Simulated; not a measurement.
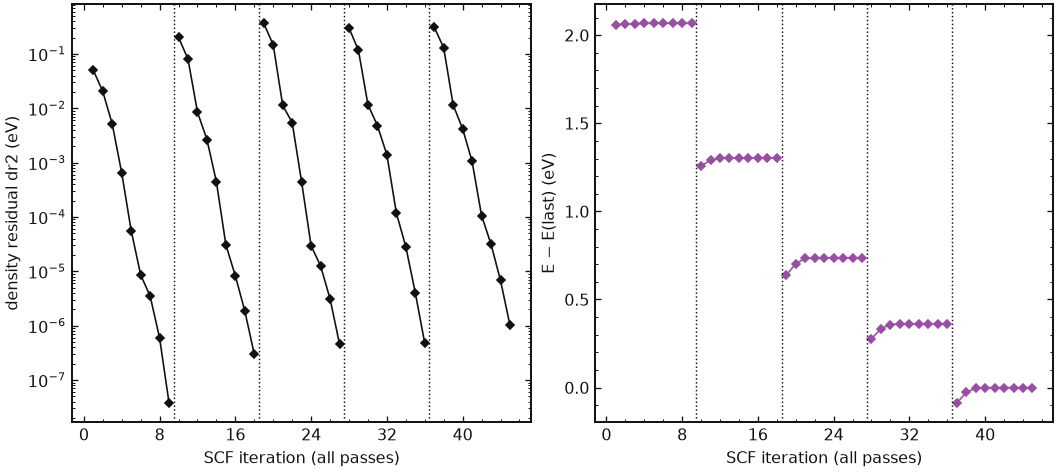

The plot shows the SCF iterations of a calculation: density residual dr2, Harris–Foulkes energy less its last value. Each stretch between dotted lines is the SCF of one geometry step of a relaxation. The starting density is a sum of atomic densities corrected by a trained network.

- system: Zn$_{3}$CdO (P1, 10 atoms in the cell)
- method: DFT PBE, scalar-relativistic, plane waves, PAW; cutoff 420 eV, 6×6×4 k-mesh, Gaussian smearing of 0.2 eV

> How did this run end?

It did not finish: the time limit cut it off after 45 iterations in all. There are 5 passes, of 9, 9, 9, 9 and 9 iterations. In pass 5, the residual is still falling at the last step (down to 10⁻⁶).

Timing: the PBE cell relaxation behind this was stopped at its time limit after 9.7 min of wall time on one thread of Intel Xeon at 2.7 GHz. Shared host; development build.
